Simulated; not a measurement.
# The vacancy V_Cl in AgCl (Fm-3m) at charge −1

How does the lattice of AgCl (Fm-3m) respond to V_Cl at charge −1, and which states lie at the filling edge? The model is a cell of 54 host atoms with 1 Cl taken out.

Main program and level: unnamed code; plane-wave PAW DFT, r2SCAN; relaxation and single points of a defect supercell at fixed charge in a uniform background.

## Step 1: The starting structure

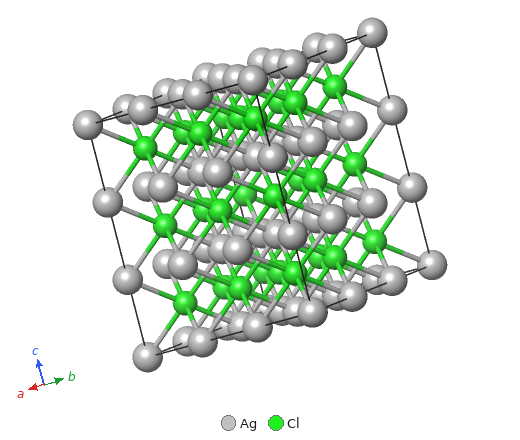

The cell as given, slightly off an axis (silver light grey, chlorine green). Bonds to atoms that aren't drawn are left out. Some periodic images of atoms are drawn too.

The cell holds 53 atoms: 27 Ag and 26 Cl. Cell: a = 11.763 Å, b = 11.763 Å, c = 11.763 Å, α = 60.0°, β = 60.0°, γ = 60.0°. It derives from AgCl (space group Fm-3m). Nearest the centre at fractional (0.500, 0.500, 0.500): Ag46 at 2.77 Å, Ag50 at 2.77 Å, Ag34 at 2.77 Å, Ag28 at 2.77 Å, Ag44 at 2.77 Å, Ag32 at 2.77 Å, Cl10 at 3.92 Å, Cl22 at 3.92 Å. The cell carries charge −1.

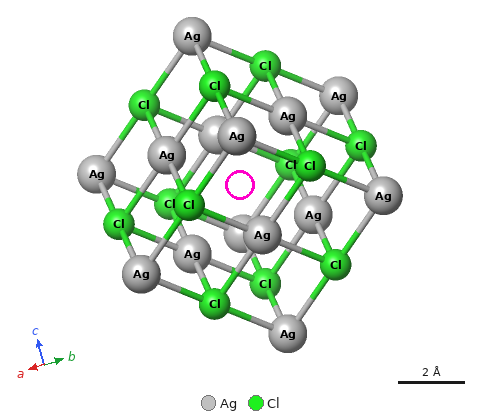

The atoms within 5 Å of the centre. A ring marks the centre wherever it is empty.

Structure file:

```xyz
53
Lattice="0.0000 8.3180 8.3180 8.3180 0.0000 8.3180 8.3180 8.3180 0.0000" Properties=species:S:1:pos:R:3 pbc="T T T"
Ag    0.0000    0.0000    0.0000
Cl    2.7727    2.7727    2.7727
Ag    2.7727    2.7727    0.0000
Cl    5.5453    5.5453    2.7727
Ag    5.5453    5.5453    0.0000
Cl    8.3180    8.3180    2.7727
Ag    2.7727    0.0000    2.7727
Cl    5.5453    2.7727    5.5453
Ag    5.5453    2.7727    2.7727
Cl    8.3180    5.5453    5.5453
Ag    8.3180    5.5453    2.7727
Cl   11.0907    8.3180    5.5453
Ag    5.5453    0.0000    5.5453
Cl    8.3180    2.7727    8.3180
Ag    8.3180    2.7727    5.5453
Cl   11.0907    5.5453    8.3180
Ag   11.0907    5.5453    5.5453
Cl   13.8633    8.3180    8.3180
Ag    0.0000    2.7727    2.7727
Cl    2.7727    5.5453    5.5453
Ag    2.7727    5.5453    2.7727
Cl    5.5453    8.3180    5.5453
Ag    5.5453    8.3180    2.7727
Cl    8.3180   11.0907    5.5453
Ag    2.7727    2.7727    5.5453
Cl    5.5453    5.5453    8.3180
Ag    5.5453    5.5453    5.5453
Ag    8.3180    8.3180    5.5453
Cl   11.0907   11.0907    8.3180
Ag    5.5453    2.7727    8.3180
Cl    8.3180    5.5453   11.0907
Ag    8.3180    5.5453    8.3180
Cl   11.0907    8.3180   11.0907
Ag   11.0907    8.3180    8.3180
Cl   13.8633   11.0907   11.0907
Ag    0.0000    5.5453    5.5453
Cl    2.7727    8.3180    8.3180
Ag    2.7727    8.3180    5.5453
Cl    5.5453   11.0907    8.3180
Ag    5.5453   11.0907    5.5453
Cl    8.3180   13.8633    8.3180
Ag    2.7727    5.5453    8.3180
Cl    5.5453    8.3180   11.0907
Ag    5.5453    8.3180    8.3180
Cl    8.3180   11.0907   11.0907
Ag    8.3180   11.0907    8.3180
Cl   11.0907   13.8633   11.0907
Ag    5.5453    5.5453   11.0907
Cl    8.3180    8.3180   13.8633
Ag    8.3180    8.3180   11.0907
Cl   11.0907   11.0907   13.8633
Ag   11.0907   11.0907   11.0907
Cl   13.8633   13.8633   13.8633
```

Known beforehand: the electronic dielectric constant, 5.33, and the static one, 16.41, computed on the host (DFPT, PBEsol, on the r2SCAN cell), and a cell off the functional's own equilibrium shifts the ionic part.

The cell's shortest repeat is 11.8 Å.

## Step 2: Relaxing the atoms, r2SCAN

Random displacements of about 0.05 Å break the site symmetry at the start, so that the relaxation can reach a distorted minimum if there is one. Forces are taken at one point at (¼, ¼, ¼). The cell holds 1 electron more than the neutral one, with a uniform background that keeps it neutral on the whole.

The input, qm1.relax/input.yaml:

```yaml
crystal:
  lattice:
    - [0.0, 2.772663, 2.772663]
    - [2.772663, 0.0, 2.772663]
    - [2.772663, 2.772663, 0.0]
  atoms:
    - { symbol: Ag, position: [0.0, 0.0, 0.0] }
    - { symbol: Cl, position: [0.5, 0.5, 0.5] }
  supercell: [3, 3, 3]
  defects: [{ vacancy: 27 }]
total_charge: -1
basis:
  ecutwfc: 500
  xc_grid: 2
hamiltonian:
  xc: r2scan
  pseudopotentials: { kind: paw, paw: { folder: soft_1 } }
kpoints:
  mp_grid: { grid: [1, 1, 1], shift: [0.25, 0.25, 0.25] }
scf:
  occupations: { method: fixed }
  max_iter: 60
output:
  forces: true
  charged_corrections: { epsilon: 5.33, static_epsilon: 16.41 }
relax:
  f_tol: 0.02
  max_steps: 80
  random_displacement: { amplitude: 0.05, seed: 5565 }
checkpoint:
  write: "../qm1.relax.run"
  compress: false
  write_wavefunctions: true
  write_every: 100000
```

Run with:

```bash
> dft run input.yaml --threads 4 --pin off --max-ram 15073MiB --backend cpu --events-out ev --progress --plain --runs-dir out
```

Numbers of over 12 decimals in the logs are rounded to 6 here.

What it wrote:

```text
[... repeated set-up lines and file paths are left out, and long positions are rounded to six places ...]
Engine: dft, aarch64-unknown-linux-gnu
Pseudopotentials: kind: paw
Pseudopotential: Ag, paw, valence charge 19, recommended cutoff 500 eV (meta_gga), soft_1/Ag.paw
Pseudopotential: Cl, paw, valence charge 7, recommended cutoff 500 eV (meta_gga), soft_1/Cl.paw
Functional definition: r2SCAN
  parameter k0 = 0.174
  parameter k1 = 0.065
  parameter a1 = 4.9479
  exchange = r2scan_x(k0 = k0, k1 = k1, a1 = a1)
  correlation = r2scan_c
Crystal: 53 atoms, lattice volume = 1151.026 Å³
Basis set: ecut = 500 eV, 29123 PW (Γ), exchange–correlation on 180×180×180 points (8 copies of the dense FFT grid, shifted against one another)
Bands: 418, of which v1, the nominal top of the filled ones, is band 348 counted from 1 (347 counted from 0)
Symmetry: 1 space group operations
k-points: 1
Non-local potential: Ag, projectors of the file, l = 0: 3, l = 1: 2, l = 2: 2, l = 3: 1
Non-local potential: Cl, projectors of the file, l = 0: 2, l = 1: 2, l = 2: 1
PAW form: soft (Blöchl's): semilocal exchange-correlation on the pseudo side does not see the compensation charge
PAW frozen core: Ag, regenerated for the run's functional (the file was generated under x = pbe(κ = 0.804, μ = 0.219515), c = pbe(β = 0.066725))
PAW frozen core: Cl, regenerated for the run's functional (the file was generated under x = pbe(κ = 0.804, μ = 0.219515), c = pbe(β = 0.066725))
PAW one-centre angular grid: Ag, 590 points (default); XC on 160 Gauss nodes
PAW one-centre angular grid: Cl, 302 points (default); XC on 160 Gauss nodes
Initial density: superposition of atomic densities (chi_scale 0.1, normalization cell, long waves kept (reshape's long-wave potential 0.24 eV rms))
Initial wavefunctions: pseudopotential atomic-orbital guess
Functional: x = r2scan, c = r2scan; τ floored in thin density (d = 2e-4 eV/Å³)
SCF iter   1: F=—  HF=-233515.756827 eV  |F-HF|=—  |Δ(HF+E_count)|=         —  Δρ=5.56e-2  dr2=4.76e1  dr2_τ=5.90e-1  ethr=3.10e-3  ⟨swp⟩=5.0  Hψ=1134  notcnv=0  defer=66
preconditioner: auto → Resta (q_TF=auto, 2.509 Å⁻¹)  ε∞=5.7  [insulator: Δε(μ)=1.435 eV  Ē_g=11.053 eV  n_scr=330 (ndim 8)  ℏωp=24.0 eV  f_vac=0.022  ε∞_Penn≈5.7]
SCF iter   2: F=—  HF=-233501.915911 eV  |F-HF|=—  |Δ(HF+E_count)|=    1.38e1  Δρ=1.65e-2  dr2=4.26e0  dr2_τ=5.04e-1  ethr=3.10e-3  ⟨swp⟩=3.0  Hψ=827  notcnv=0  defer=66
SCF iter   3: F=—  HF=-233501.151239 eV  |F-HF|=—  |Δ(HF+E_count)|=   7.65e-1  Δρ=6.75e-3  dr2=3.65e-1  dr2_τ=1.43e-2  ethr=6.12e-4  ⟨swp⟩=3.0  Hψ=607  notcnv=0  defer=66
SCF iter   4: F=—  HF=-233501.173687 eV  |F-HF|=—  |Δ(HF+E_count)|=   2.24e-2  Δρ=1.26e-3  dr2=1.65e-2  dr2_τ=1.18e-3  ethr=5.24e-5  ⟨swp⟩=3.0  Hψ=573  notcnv=0  defer=68
SCF iter   5: F=—  HF=-233501.175188 eV  |F-HF|=—  |Δ(HF+E_count)|=   1.50e-3  Δρ=2.83e-4  dr2=1.17e-3  dr2_τ=5.80e-5  ethr=2.38e-6  ⟨swp⟩=2.0  Hψ=496  notcnv=0  defer=68
SCF iter   6: F=—  HF=-233501.177870 eV  |F-HF|=—  |Δ(HF+E_count)|=   2.68e-3  Δρ=1.36e-4  dr2=1.87e-4  dr2_τ=1.25e-5  ethr=1.69e-7  ⟨swp⟩=2.0  Hψ=766  notcnv=0  defer=68
SCF iter   7: F=—  HF=-233501.177871 eV  |F-HF|=—  |Δ(HF+E_count)|=   1.81e-6  Δρ=5.28e-5  dr2=3.11e-5  dr2_τ=2.58e-6  ethr=2.68e-8  ⟨swp⟩=2.0  Hψ=703  notcnv=0  defer=68
SCF iter   8: F=-233501.177872 eV  HF=-233501.177870 eV  |F-HF|=1.95e-6  |Δ(HF+E_count)|=   1.70e-6  Δρ=1.10e-5  dr2=3.09e-6  dr2_τ=3.86e-8  ethr=1.44e-9  ⟨swp⟩=4.0  Hψ=1332  notcnv=0
SCF 1 converged in 8 iterations: F = -233501.177872 eV  dr2 = 3.09e-6
  greatest PAW one-centre occupation: 1.002 electrons in one spin orbital (limit 2), on the Ag atom at site 49 (counted from 0), in its partial waves of l = 0
relax step   1: F+E_penalty+E_count = -233501.17787163 eV  Δ(F+E_penalty+E_count) = +0.000e0 eV  max|allowed force component| = 3.577e-1 eV/Å  Δτ_max = 0.0000 Å  (8 SCF iters, dr2 threshold 1.00e-5 eV, accepted)
[... the SCF cycles and remarks between the steps are left out from here to the last step ...]
relax step   2: F+E_penalty+E_count = -233501.62657858 eV  Δ(F+E_penalty+E_count) = -4.487e-1 eV  max|allowed force component| = 4.496e-1 eV/Å  Δτ_max = 0.1946 Å  (7 SCF iters, dr2 threshold 7.99e-6 eV, accepted)
relax step   3: F+E_penalty+E_count = -233502.18777008 eV  Δ(F+E_penalty+E_count) = -5.612e-1 eV  max|allowed force component| = 7.179e-1 eV/Å  Δτ_max = 0.1950 Å  (7 SCF iters, dr2 threshold 1.26e-5 eV, accepted)
relax step   4: F+E_penalty+E_count = -233502.99609924 eV  Δ(F+E_penalty+E_count) = -8.083e-1 eV  max|allowed force component| = 8.443e-1 eV/Å  Δτ_max = 0.1909 Å  (6 SCF iters, dr2 threshold 1.00e-4 eV, accepted)
relax step   5: F+E_penalty+E_count = -233503.78782190 eV  Δ(F+E_penalty+E_count) = -7.917e-1 eV  max|allowed force component| = 2.945e-1 eV/Å  Δτ_max = 0.1967 Å  (6 SCF iters, dr2 threshold 1.00e-4 eV, accepted)
relax step   6: F+E_penalty+E_count = -233503.86269261 eV  Δ(F+E_penalty+E_count) = -7.487e-2 eV  max|allowed force component| = 3.001e-1 eV/Å  Δτ_max = 0.1188 Å  (6 SCF iters, dr2 threshold 1.05e-5 eV, accepted)
relax step   7: F+E_penalty+E_count = -233503.89268784 eV  Δ(F+E_penalty+E_count) = -3.000e-2 eV  max|allowed force component| = 9.557e-3 eV/Å  Δτ_max = 0.0481 Å  (5 SCF iters, dr2 threshold 1.10e-5 eV, accepted)
iter 1 solved again at ethr=1.48e-9 eV; its pass at ethr=3.10e-3 eV (dr2=1.03e-5 eV) is discarded
SCF iter   1: F=—  HF=-233503.892689 eV  |F-HF|=—  |Δ(HF+E_count)|=         —  Δρ=2.57e-5  dr2=1.03e-5  dr2_τ=6.86e-7  ethr=1.48e-9  ⟨swp⟩=1.0  Hψ=1090  notcnv=0  defer=67
SCF iter   2: F=—  HF=-233503.892690 eV  |F-HF|=—  |Δ(HF+E_count)|=   6.64e-7  Δρ=1.54e-5  dr2=4.22e-6  dr2_τ=1.28e-7  ethr=1.48e-9  ⟨swp⟩=2.0  Hψ=668  notcnv=0  defer=67
SCF iter   3: F=—  HF=-233503.892691 eV  |F-HF|=—  |Δ(HF+E_count)|=   1.16e-6  Δρ=6.83e-6  dr2=8.25e-7  dr2_τ=4.15e-8  ethr=6.06e-10  ⟨swp⟩=2.0  Hψ=561  notcnv=0  defer=67
SCF iter   4: F=-233503.892691 eV  HF=-233503.892691 eV  |F-HF|=2.88e-9  |Δ(HF+E_count)|=   5.56e-8  Δρ=1.32e-6  dr2=2.68e-8  dr2_τ=1.03e-9  ethr=1.44e-11  ⟨swp⟩=3.0  Hψ=1645  notcnv=0
SCF 8 converged in 4 iterations: F = -233503.892691 eV  dr2 = 2.68e-8
relax step   8: F+E_penalty+E_count = -233503.89269098 eV  Δ(F+E_penalty+E_count) = -3.139e-6 eV  max|allowed force component| = 9.477e-3 eV/Å  Δτ_max = 0.0000 Å  (4 SCF iters, accepted)
NSCF: frozen V_eff on 1 k-points
the band table was solved once a step of the walk had ended and its energy, with any forces and stress, was formed, with the checks that follow a solve (1684 applications of the Hamiltonian). They found nothing against the state; [...]
iter 1 solved again at ethr=3.87e-12 eV; its pass at ethr=3.10e-3 eV (dr2=2.70e-8 eV) is discarded
SCF iter   1: F=—  HF=-233503.892691 eV  |F-HF|=—  |Δ(HF+E_count)|=         —  Δρ=1.32e-6  dr2=2.68e-8  dr2_τ=1.03e-9  ethr=3.87e-12  ⟨swp⟩=2.0  Hψ=1195  notcnv=0
SCF iter   2: F=-233503.892691 eV  HF=-233503.892691 eV  |F-HF|=1.11e-9  |Δ(HF+E_count)|=   5.41e-9  Δρ=8.78e-7  dr2=1.35e-8  dr2_τ=3.25e-10  ethr=3.85e-12  ⟨swp⟩=3.0  Hψ=966  notcnv=0
SCF 9 converged in 2 iterations: F = -233503.892691 eV  dr2 = 1.35e-8
NSCF: frozen V_eff on 1 k-points
the band table was solved once a step of the walk had ended and its energy, with any forces and stress, was formed, with the checks that follow a solve (1147 applications of the Hamiltonian). They found nothing against the state; [...]
SCF converged after 2 iterations
Free energy (F): -233503.892691 eV
Harris-Foulkes:  -233503.892691 eV  (|F-HF|=1.11e-9)
Internal energy: -233503.892691 eV  (E = F + TS)
E sigma→0 (E₀):  -233503.892691 eV
Fermi energy:    7.421769 eV
--- Per-component energies (eV) ---
  E_band       = -10540.967988
  E_kinetic    = 16668.245244
  E_local      = -87205.129362  (includes V_loc(G=0)·N_el)
  E_nonlocal   = 1773.676083
  E_hartree    = 40563.969122
  E_xc         = -6733.616516
  E_vxc        = -9259.573231  (∫ρ·V_xc dr)
  E_paw        = -124828.621124  (= ΣΔE_a)
  E_vpaw       = -14246.241761  (= ΣTr[D̂ρ^β])
  E_aug_tail   = 0.004749  (compensation charges beyond the density's cutoff)
  E_vtau       = 600.114141  (kinetic-family band-sum trace: ∫τ·v_τ [+ j·A + Jᵃ·Aᵃ] dr)
  E_ewald      = -73725.123054
  E_core_change = -17.297833  (= ΣΔE_core)
  E_smearing   = -0.000000  (= −TS)
  E_closure    = -0.000000  (closes the sum)
  E_deformation_potential = -13.926044  (in the stress; not in F)
  Σ components = -233503.892691   (vs F -233503.892691, Δ=0.00e0)
--- Forces (eV/Å), atoms counted from 1 ---
  atom   1  Ag    -0.00140394    -0.00095468     0.00163639
  atom   2  Cl    -0.00137699    -0.00037286    -0.00034355
  [... 7 atoms left out ...]
  atom  10  Cl     0.00123767     0.00258597    -0.00126699
  [... 1 atom left out ...]
  atom  12  Cl    -0.00471513     0.00097759     0.00424539
  [... 3 atoms left out ...]
  atom  16  Cl    -0.00088058    -0.00023635     0.00028493
  [... 5 atoms left out ...]
  atom  22  Cl     0.00290987     0.00093817     0.00026101
  [... 5 atoms left out ...]
  atom  28  Ag     0.00284327    -0.00498269     0.00556153
  [... 3 atoms left out ...]
  atom  32  Ag     0.00260939     0.00308213    -0.00416297
  [... 1 atom left out ...]
  atom  34  Ag    -0.00104891    -0.00173768    -0.00059186
  [... 9 atoms left out ...]
  atom  44  Ag    -0.00003611    -0.00030565     0.00126484
  [... 1 atom left out ...]
  atom  46  Ag    -0.00113928    -0.00234755     0.00313432
  [... 3 atoms left out ...]
  atom  50  Ag    -0.00324610     0.00413777    -0.00644481
  [... 3 atoms left out ...]
  max |Σ_I F_I| component: 5.49e-3 eV/Å
--- Charged-cell corrections in eV (Makov–Payne, q = -1.000 e, ε = 16.410) ---
  F (periodic)     = -233503.892691  (uncorrected; the corrections below are reported, never added to it)
  E_corr1          = +0.120918  (monopole, q²α_M/2εL)
  F Makov-Payne    = -233503.771773  (F + E_corr1; no measured alignment; for a localised charge, not one spread in a band: unchecked)
  no potential alignment in this run, which stands beside a crystal: run the host's input off dft write-host-input, and read the two finished runs by dft place-levels (neither reads a slab, a wire or a sheet, whose cell leaves a vacuum)
--- Band table (eV) ---
  k-point 0: bands = ["-85.3186", "-85.3111", "-85.3101", "-85.3089", [... 410 left out ...] "16.2343", "16.2517", "16.2540", "16.2771"]
--- Relaxed structure (8 steps of the walk, 8 accepted, 0 SCFs on fresh bases) ---
  F+E_penalty+E_count = -233503.89269098 eV   max|allowed force component| = 9.477e-3 eV/Å
  atoms:
    - { symbol: Ag, position: [0.000279, 5.831927253566944e-5, 4.653946833489976e-5] }
    - { symbol: Cl, position: [0.167698, 0.168241, 0.167867] }
    [... 7 atoms left out ...]
    - { symbol: Cl, position: [0.166548, 0.499928, 0.500648] }
    [... 1 atom left out ...]
    - { symbol: Cl, position: [0.166497, 0.500051, 0.832824] }
    [... 3 atoms left out ...]
    - { symbol: Cl, position: [0.166902, 0.832895, 0.499395] }
    [... 5 atoms left out ...]
    - { symbol: Cl, position: [0.499664, 0.166867, 0.500579] }
    [... 5 atoms left out ...]
    - { symbol: Ag, position: [0.380251, 0.379297, 0.619886] }
    [... 3 atoms left out ...]
    - { symbol: Ag, position: [0.379450, 0.620050, 0.379609] }
    [... 1 atom left out ...]
    - { symbol: Ag, position: [0.378845, 0.619515, 0.619872] }
    [... 9 atoms left out ...]
    - { symbol: Ag, position: [0.620221, 0.380249, 0.379481] }
    [... 1 atom left out ...]
    - { symbol: Ag, position: [0.619608, 0.379764, 0.619602] }
    [... 3 atoms left out ...]
    - { symbol: Ag, position: [0.618727, 0.620439, 0.379654] }
    [... 3 atoms left out ...]
```

It took 4.9 min on 4 threads of Arm Neoverse V2, shared host; peak memory 3.8 GiB; 19 min of CPU time.

The steps of the relaxation:

```tsv
step	energy less that of the first step (eV)	largest force component (eV/Å)
1	0.0000	0.3577
2	-0.4487	0.4496
3	-1.0099	0.7179
4	-1.8182	0.8443
5	-2.6100	0.2945
6	-2.6848	0.3001
7	-2.7148	0.0096
8	-2.7148	0.0095
```

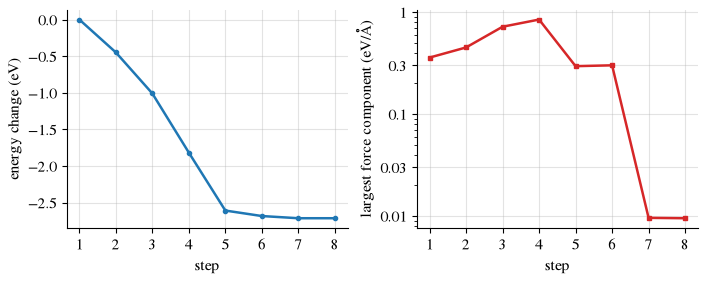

Energy and largest force along the relaxation.

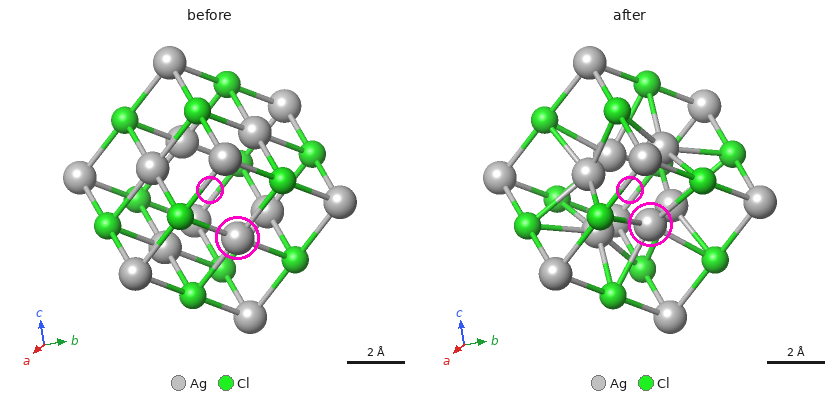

Before and after: the atoms that start within 5 Å of the centre. Ag50, which moves most, is ringed if it is among them. A ring with no atom in it marks the empty centre.

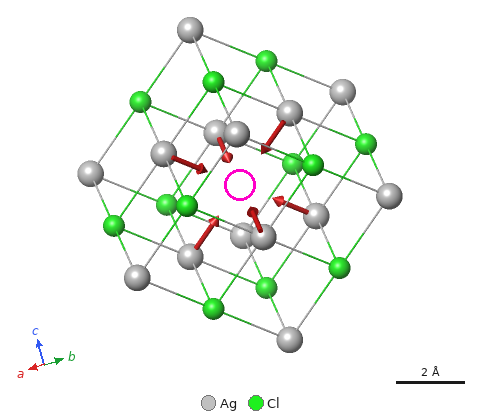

Displacements in the relaxation from the typed sites near the centre, exaggerated, the mean shift taken out; the longest in the cell stands for 0.78 Å. A ring marks the centre wherever it is empty.

The atoms that moved most (Å, from the sites as typed, ahead of the random displacement, the mean shift of all atoms taken out):

```tsv
atom	dx	dy	dz	length
Ag50	0.004	-0.009	-0.781	0.781
Ag34	-0.778	-0.006	-0.012	0.778
Ag46	-0.002	-0.778	-0.003	0.778
Ag44	0.777	0.002	0.006	0.777
Ag28	-0.004	0.006	0.775	0.775
Ag32	0.000	0.773	-0.002	0.773
Cl14	0.006	0.043	0.013	0.045
Cl53	-0.027	-0.026	-0.025	0.045
```

The largest force component ends at 0.0095 eV/Å, within the tolerance of 0.02 eV/Å. The energy fell by 2.71 eV, counted from the randomly displaced start.

Neighbours of the ideal centre at the end:

```tsv
atom	distance (Å)
Ag50	1.989
Ag46	1.990
Ag34	1.991
Ag44	1.999
Ag28	2.000
Ag32	2.004
Cl29	3.904
Cl45	3.904
Cl33	3.907
Cl39	3.913
Cl43	3.915
Cl26	3.917
Cl16	3.917
Cl22	3.917
Cl24	3.918
Cl12	3.919
```

(Continued in part 2 of 2.)

[Logs are printed without paths, hosts, clocks, repeated set-up lines and the standing remarks that a program may print on its own settings, such as how far it seeks lower states.]

[Hosts, paths, dates, database ids (printed as entryN), source tags and the programs' standing remarks are cut or masked in the printed files.]

[A defect's name tells the site on which it was built; relaxed atoms can leave that site.]

[For some hosts the program warned that the k-mesh of the response run may be too coarse for force constants and the static dielectric constant; such warnings are not shown here.]
